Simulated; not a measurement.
**Geometry relaxation, with input and output: Zn8O7 (charge +1) (part 1 of 2)**

Zn8O7 (defect cell, 15 atoms in the cell, total charge +1), computed with DFT PBE, scalar-relativistic, plane waves, PAW, spin-polarised.

The structure derives from a Materials Project entry. It belongs to a series of runs on one base structure; here: O vacancy (site b), charge +1, atoms relaxed at the host's cell, started again with a moment of 3 μB. Figures and captions count atoms from 1; the log counts them from 0 in places.

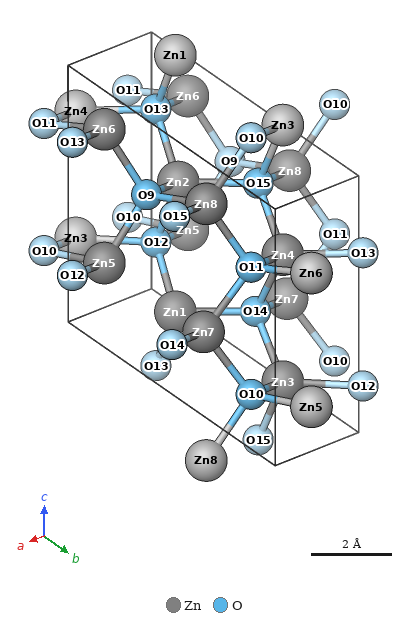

The input geometry (ball-and-stick view of the cell of the calculation, seen slightly off an axis; neighbours outside the cell are drawn fainter; atoms are numbered from 1 in the order of the input). An atom can appear more than once, as a periodic image. Near neighbours in the periodic cell (some may lie outside the picture): Zn has 3 O at 2.02 Å; Zn has 4 O at 2.00 to 2.03 Å; O has 4 Zn at 2.00 to 2.03 Å.

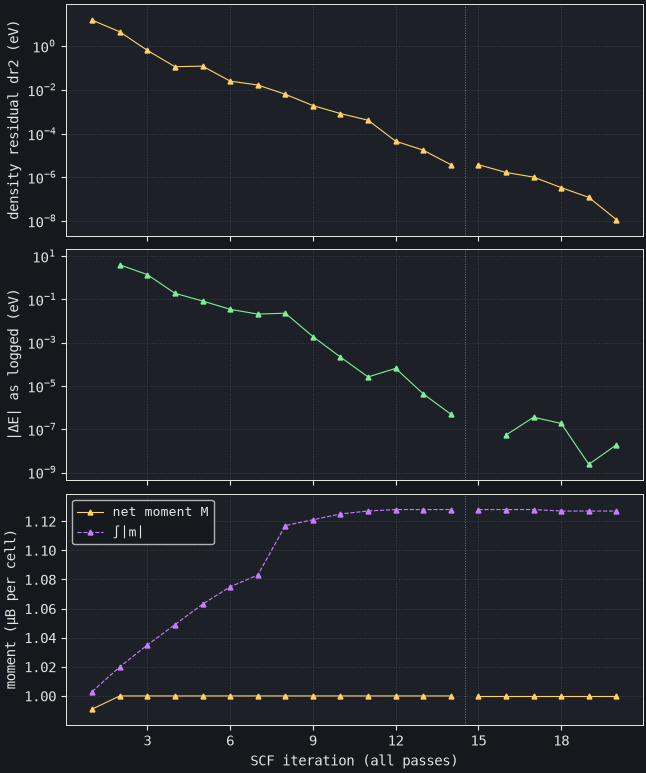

Convergence of the self-consistent field: density residual dr2, size of the energy change and magnetic moment against the SCF iteration. The dotted lines part the SCF passes of the relaxation: geometry steps, rejected trials and re-solves on a re-selected basis. The passes take 14 and 6 iterations. The net moment stays at 1.0 μB per cell.

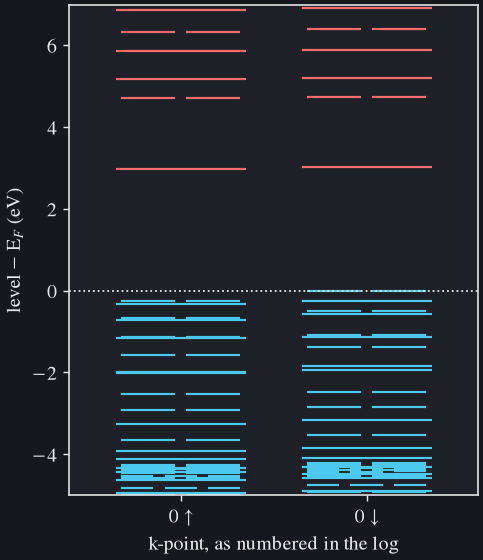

Kohn–Sham levels near the Fermi level (dotted) at the few k-points that the log prints; levels within 0.02 eV of each other stand side by side. The system is metallic on the full mesh.

The input that produced these results follows, with the program's output.

The input
```yaml
crystal:
  lattice:
    - [0.0, 0.0, 5.2932331742]
    - [6.5587815588, -1.0e-10, 0.0]
    - [-3.2793907794, 5.6800714478, 0.0]
  atoms:
    - { symbol: Zn, position: [0.5409333493, 0.3333333333, 0.1666666667], spin: 0.75 }
    - { symbol: Zn, position: [0.4984411749, 0.3300477741, 0.665023887] }
    - { symbol: Zn, position: [0.4984411749, 0.834976113, 0.1699522259] }
    - { symbol: Zn, position: [0.4984411749, 0.834976113, 0.665023887] }
    - { symbol: Zn, position: [-0.0045483734, 0.1736983003, 0.3263016997], spin: 0.75 }
    - { symbol: Zn, position: [-0.0045483734, 0.1736983003, 0.8473966006], spin: 0.75 }
    - { symbol: Zn, position: [-0.0045483734, 0.6526033994, 0.3263016997], spin: 0.75 }
    - { symbol: Zn, position: [-0.001981044, 0.6666666667, 0.8333333333] }
    - { symbol: O, position: [0.8780524161, 0.3302135168, 0.6651067584] }
    - { symbol: O, position: [0.8780524161, 0.8348932416, 0.1697864832] }
    - { symbol: O, position: [0.8780524161, 0.8348932416, 0.6651067584] }
    - { symbol: O, position: [0.3771748587, 0.1730131647, 0.3269868353] }
    - { symbol: O, position: [0.3771748587, 0.1730131647, 0.8460263294] }
    - { symbol: O, position: [0.3771748587, 0.6539736706, 0.3269868353] }
    - { symbol: O, position: [0.3764618776, 0.6666666667, 0.8333333333] }
  host:
    lattice:
      - [3.2793907794, 0.0, 0.0]
      - [-1.6396953897, 2.8400357239, 0.0]
      - [0.0, 0.0, 5.2932331742]
    atoms:
      - { symbol: Zn, position: [0.6666666667, 0.3333333333, 0.5006044116] }
      - { symbol: Zn, position: [0.3333333333, 0.6666666667, 0.0006044116] }
      - { symbol: O, position: [0.6666666667, 0.3333333333, 0.8797055884] }
      - { symbol: O, position: [0.3333333333, 0.6666666667, 0.3797055884] }
total_charge: 1
basis:
  ecutwfc: 420
  xc_grid: 2
kpoints:
  mp_grid: { grid: [1, 1, 1], shift: [0.0, 0.0, 0.0] }
hamiltonian:
  xc: pbe
scf:
  occupations: { method: gaussian, width: 0.01 }
output:
  forces: true
  stress: false
  eigenvalues: true
  populations: true
  charged_corrections:
    defect_position: [0.87970559, 0.33333333, 0.16666667]
    epsilon: [[10.5528, 0.0, 0.0], [0.0, 10.5528, 0.0], [0.0, 0.0, 11.5878]]
magnetization:
  spin_polarized: true
relax:
  adjacent_minimum: "off"
  f_tol: 0.025
  max_steps: 45
```

Launch command:
```bash
dft run input.yaml --threads 4 --pin off --max-ram 10240MiB --backend cpu --events-out ev --progress --plain --runs-dir out
```

Log
```
Engine: dft, x86_64-unknown-linux-gnu
Pseudopotentials: kind: paw
Pseudopotential: Zn, paw, valence charge 12, recommended cutoff 420 eV (normal), Zn.paw
Pseudopotential: O, paw, valence charge 6, recommended cutoff 420 eV (normal), O.paw
Functional definition: PBE
  parameter kappa = 0.804
  parameter beta = 0.06672455060314922
  exchange = pbe_x(kappa = kappa, mu = beta*pi^2/3)
  correlation = pbe_c(beta = beta)
Crystal: 15 atoms, lattice volume = 197.196 Å³
Basis set: ecut = 420 eV, 3809 PW (Γ), exchange–correlation on 72×90×90 points (8 copies of the dense FFT grid, shifted against one another)
Bands: 85, of which v1, the nominal top of the filled ones, is band 69 counted from 1 (68 counted from 0)
Symmetry: 6 space group operations
Space group: P3m1 (ITA 156), of the structure as read, at distance tolerance 5.8e-5 Å
Magnetic group: BNS 156.49 (UNI 1279), of the structure as read, at distance tolerance 5.8e-5 Å
k-points: 1
Non-local potential: Zn, projectors of the file, l = 0: 2, l = 1: 2, l = 2: 3, l = 3: 1
Non-local potential: O, projectors of the file, l = 0: 2, l = 1: 2, l = 2: 1
PAW form: soft (Blöchl's): semilocal exchange-correlation on the pseudo side does not see the compensation charge
PAW one-centre angular grid: Zn, 590 points (default); XC on 64 Gauss nodes
PAW one-centre angular grid: O, 110 points (default); XC on 64 Gauss nodes
Initial density: superposition of atomic densities (chi_scale 0.1, normalization cell, long waves kept (reshape's long-wave potential 0.27 eV rms))
Starting moments: Σ|m| = 3 μB on 4 of 15 sites
Initial wavefunctions: pseudopotential atomic-orbital guess
Functional: x = pbe(κ = 0.804, μ = 0.2195149727645171), c = pbe(β = 0.06672455060314922)
SCF iter   1: F=—  HF=-30538.447724 eV  |F-HF|=—  |Δ(HF+E_count)|=         —  Δρ=9.82e-2 (↑4.76e-2 ↓9.82e-2)  dr2=1.58e1  dr2_m=4.47e0  M=0.991 μB ∫|m|=1.003 μB  β_m=0.30  ethr=3.10e-3  ⟨swp⟩=6.0  Hψ=627  notcnv=0
preconditioner: auto → Resta (q_TF=auto, 2.568 Å⁻¹)  ε∞=6.2  [insulator: Δε(μ)=3.222 eV  Ē_g=13.632 eV  σ=0.010 eV  W_gap=0.50  n_scr=58 (ndim 8)  ℏωp=31.0 eV  f_vac=0.001  D(μ)=114.76/eV (n_scr^D=3640)  ε∞_Penn≈6.2]
spin=Collinear: Resta preconditioning applied to the charge; magnetization (m = ρ↑ − ρ↓) channel mixes plain (no charge-response kernel on spin).
SCF iter   2: F=—  HF=-30534.543195 eV  |F-HF|=—  |Δ(HF+E_count)|=    3.90e0  Δρ=5.73e-2 (↑3.00e-2 ↓5.73e-2)  dr2=4.63e0  dr2_m=2.17e0  M=1.000 μB ∫|m|=1.020 μB  β_m=0.30  ethr=3.10e-3  ⟨swp⟩=2.0  Hψ=328  notcnv=0  defer=24
preconditioner: auto → Kerker (q_TF=auto, 2.568 Å⁻¹)  [metal: Δε(μ)=0.000 eV  Ē_g=12.696 eV  σ=0.010 eV  W_gap=0.00  n_scr=58 (ndim 8)  ℏωp=31.0 eV  f_vac=0.001  D(μ)=112.84/eV (n_scr^D=3532)]
spin=Collinear: Kerker preconditioning applied to the charge; magnetization (m = ρ↑ − ρ↓) channel mixes plain (no charge-response kernel on spin).
SCF iter   3: F=—  HF=-30533.158216 eV  |F-HF|=—  |Δ(HF+E_count)|=    1.38e0  Δρ=2.70e-2 (↑2.37e-2 ↓2.70e-2)  dr2=6.52e-1  dr2_m=1.06e0  M=1.000 μB ∫|m|=1.035 μB  β_m=0.30  ethr=3.10e-3  ⟨swp⟩=2.0  Hψ=286  notcnv=0  defer=24
SCF iter   4: F=—  HF=-30532.969494 eV  |F-HF|=—  |Δ(HF+E_count)|=   1.89e-1  Δρ=1.82e-2 (↑1.82e-2 ↓1.68e-2)  dr2=1.17e-1  dr2_m=5.30e-1  M=1.000 μB ∫|m|=1.049 μB  β_m=0.30  ethr=4.76e-4  ⟨swp⟩=3.0  Hψ=344  notcnv=0  defer=16
SCF iter   5: F=—  HF=-30533.053333 eV  |F-HF|=—  |Δ(HF+E_count)|=   8.38e-2  Δρ=1.55e-2 (↑1.55e-2 ↓1.04e-2)  dr2=1.24e-1  dr2_m=2.64e-1  M=1.000 μB ∫|m|=1.063 μB  β_m=0.30  ethr=8.57e-5  ⟨swp⟩=2.5  Hψ=296  notcnv=0  defer=16
SCF iter   6: F=—  HF=-30533.018878 eV  |F-HF|=—  |Δ(HF+E_count)|=   3.45e-2  Δρ=1.01e-2 (↑7.61e-3 ↓1.01e-2)  dr2=2.57e-2  dr2_m=1.34e-1  M=1.000 μB ∫|m|=1.075 μB  β_m=0.30  ethr=8.57e-5  ⟨swp⟩=2.5  Hψ=290  notcnv=0  defer=16
Mixer restart at iter 6: flushing history
spin-set hold released at iteration 6 (site moments contracting): the magnetisation degrees of freedom join the quasi-Newton model from the next iteration; the mixer history was flushed
SCF iter   7: F=—  HF=-30533.039655 eV  |F-HF|=—  |Δ(HF+E_count)|=   2.08e-2  Δρ=7.23e-3 (↑5.45e-3 ↓7.23e-3)  dr2=1.70e-2  dr2_m=6.84e-2  M=1.000 μB ∫|m|=1.083 μB  β_m=0.65  ethr=1.87e-5  ⟨swp⟩=2.5  Hψ=214  notcnv=0  defer=16
SCF iter   8: F=—  HF=-30533.062432 eV  |F-HF|=—  |Δ(HF+E_count)|=   2.28e-2  Δρ=9.57e-4 (↑9.18e-4 ↓9.57e-4)  dr2=6.41e-3  dr2_m=1.45e-4  M=1.000 μB ∫|m|=1.117 μB  β_m=0.61  ethr=1.24e-5  ⟨swp⟩=2.5  Hψ=296  notcnv=0  defer=16
SCF iter   9: F=—  HF=-30533.060522 eV  |F-HF|=—  |Δ(HF+E_count)|=   1.91e-3  Δρ=3.56e-4 (↑3.56e-4 ↓2.75e-4)  dr2=1.95e-3  dr2_m=6.85e-5  M=1.000 μB ∫|m|=1.121 μB  β_m=0.73  ethr=4.68e-6  ⟨swp⟩=2.0  Hψ=294  notcnv=0  defer=16
SCF iter  10: F=—  HF=-30533.060308 eV  |F-HF|=—  |Δ(HF+E_count)|=   2.14e-4  Δρ=1.88e-4 (↑1.88e-4 ↓1.55e-4)  dr2=8.39e-4  dr2_m=7.50e-6  M=1.000 μB ∫|m|=1.125 μB  β_m=0.86  ethr=1.42e-6  ⟨swp⟩=3.0  Hψ=291  notcnv=0  defer=16
SCF iter  11: F=—  HF=-30533.060334 eV  |F-HF|=—  |Δ(HF+E_count)|=   2.60e-5  Δρ=2.89e-4 (↑1.61e-4 ↓2.89e-4)  dr2=4.16e-4  dr2_m=1.30e-5  M=1.000 μB ∫|m|=1.127 μB  β_m=0.69  ethr=6.13e-7  ⟨swp⟩=2.0  Hψ=290  notcnv=0  defer=16
SCF iter  12: F=—  HF=-30533.060270 eV  |F-HF|=—  |Δ(HF+E_count)|=   6.47e-5  Δρ=6.63e-5 (↑5.46e-5 ↓6.63e-5)  dr2=4.57e-5  dr2_m=1.31e-6  M=1.000 μB ∫|m|=1.128 μB  β_m=0.73  ethr=3.03e-7  ⟨swp⟩=2.0  Hψ=288  notcnv=0  defer=16
SCF iter  13: F=—  HF=-30533.060274 eV  |F-HF|=—  |Δ(HF+E_count)|=   4.29e-6  Δρ=6.75e-5 (↑3.43e-5 ↓6.75e-5)  dr2=1.78e-5  dr2_m=1.07e-6  M=1.000 μB ∫|m|=1.128 μB  β_m=0.69  ethr=1.14e-8  ⟨swp⟩=12.0  Hψ=963  notcnv=0
SCF iter  14: F=-30533.060272 eV  HF=-30533.060273 eV  |F-HF|=1.63e-6  |Δ(HF+E_count)|=   4.95e-7  Δρ=2.82e-5 (↑1.97e-5 ↓2.82e-5)  dr2=3.84e-6  dr2_m=2.90e-7  M=1.000 μB ∫|m|=1.128 μB  ethr=1.14e-8  ⟨swp⟩=5.0  Hψ=690  notcnv=0
SCF 1 converged in 14 iterations: F = -30533.060272 eV  dr2 = 3.84e-6
  greatest PAW one-centre occupation: 0.988 electrons in one spin orbital (limit 2), on the Zn atom at site 2 (counted from 0), in its partial waves of l = 2
relax step   1: F+E_penalty+E_count = -30533.06027183 eV  Δ(F+E_penalty+E_count) = +0.000e0 eV  max|allowed force component| = 4.334e-3 eV/Å  Δτ_max = 0.0000 Å  (14 SCF iters, dr2 threshold 1.56e-5 eV, accepted)
Initial density: handed on by an earlier stage of this run
Starting moments: Σ|m| = 3 μB on 4 of 15 sites; this step starts from the density that it was given
Initial wavefunctions: those handed on with the density
iter 1 solved again at ethr=2.81e-9 eV; its pass at ethr=3.10e-3 eV (dr2=3.85e-6 eV) is discarded
```

The PBE relaxation behind this (15 atoms in its input) needed 1.8 s of wall time on 4 threads of AMD EPYC 9B14 (Zen 4), with a peak memory of 0.5 GiB. The machine was shared, so the time is rough. The program was a development build.
